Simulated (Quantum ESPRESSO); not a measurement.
System: ZnS, space group F-43m.

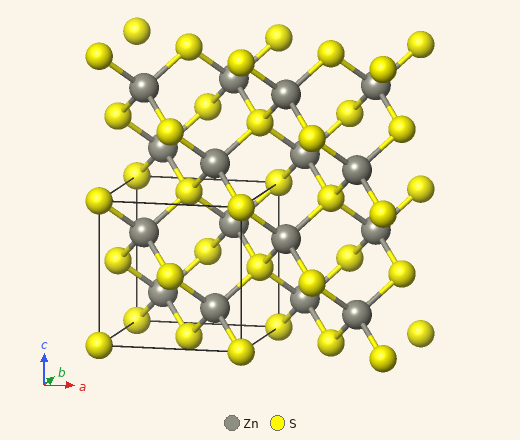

The structure (zinc grey, sulfur yellow). Bonds to atoms that aren't drawn are left out. 2×1×2 conventional cells are drawn. Some periodic images of atoms are drawn too.

```xyz
2
Lattice="-2.6488 0.0000 2.6488 0.0000 2.6488 2.6488 -2.6488 2.6488 0.0000" Properties=species:S:1:pos:R:3 pbc="T T T"
Zn   -1.3244    1.3244    1.3244
S     0.0000    0.0000    0.0000
```

Method: DFT LDA, scalar-relativistic, plane waves, PseudoDojo norm-conserving pseudopotentials (Quantum ESPRESSO 7.5). Settings: cutoff 92 Ry, 8×8×8 k-mesh, fixed occupations, acoustic sum rule “simple”.

Unit eigenvectors of the mass-weighted matrix after the sum rule; no LO-TO term.

The database entry behind the starting cell differs from later determinations by our own check (about 0.1 % short), so it need not match the best structure at ambient conditions.

**Question.** Predict the vibrational modes at Γ.

2 atoms give 6 modes, of which three are translations at zero and 3 are optical. In the optical mode the centre of mass rests, so S takes the share M(Zn)/(M(S) + M(Zn)) = 67 % of the kinetic energy. The highest mode in this list at Γ, 291.2 cm⁻¹, has its largest share on S (67 % of the kinetic energy).

The modes at Γ (shares of kinetic energy by element, %):

| mode | frequency (cm⁻¹) | symmetry | Zn % | S % |
| --- | --- | --- | --- | --- |
| 1 | 0.0 | acoustic | 67 | 33 |
| 2 | 0.0 | acoustic | 67 | 33 |
| 3 | 0.0 | acoustic | 67 | 33 |
| 4 | 291.2 | T2 | 33 | 67 |
| 5 | 291.2 | T2 | 33 | 67 |
| 6 | 291.2 | T2 | 33 | 67 |

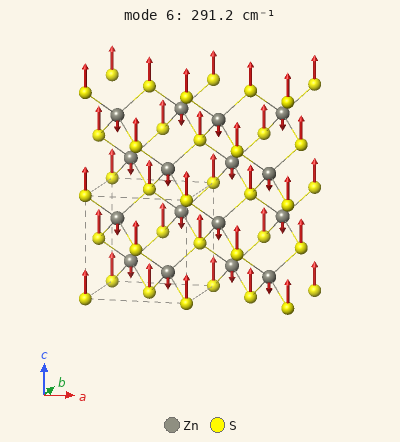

Displacement patterns of mode 6 at Γ; arrows are exaggerated.

Wall times in the study that this comes from, which may hold more runs than are used here (LDA, ZnS, 2 atoms, k-mesh 8×8×8, cutoff 92 Ry), on shared hosts:

| program | run | hardware | wall time |
| --- | --- | --- | --- |
| Quantum ESPRESSO's pw.x | SCF | 8 MPI ranks of Arm Neoverse V2 | 4.9 s |
| Quantum ESPRESSO's ph.x | phonons by linear response | 8 MPI ranks of Arm Neoverse V2 | 2.1 min |
| Quantum ESPRESSO's dynmat.x | zone-centre modes, IR and Raman | 1 thread of Arm Neoverse V2 | 0.45 s |

Each time is that of one step. Some steps read the files of earlier runs, which need not all be listed here.

[Host names and launcher messages were left out of these logs when they were recorded.]

[Logs are printed without paths, hosts, clocks, repeated set-up lines and the standing remarks that a program may print on its own settings, such as how far it seeks lower states.]

[Hosts, paths, dates, database ids (printed as entryN), source tags and the programs' standing remarks are cut or masked in the printed files.]
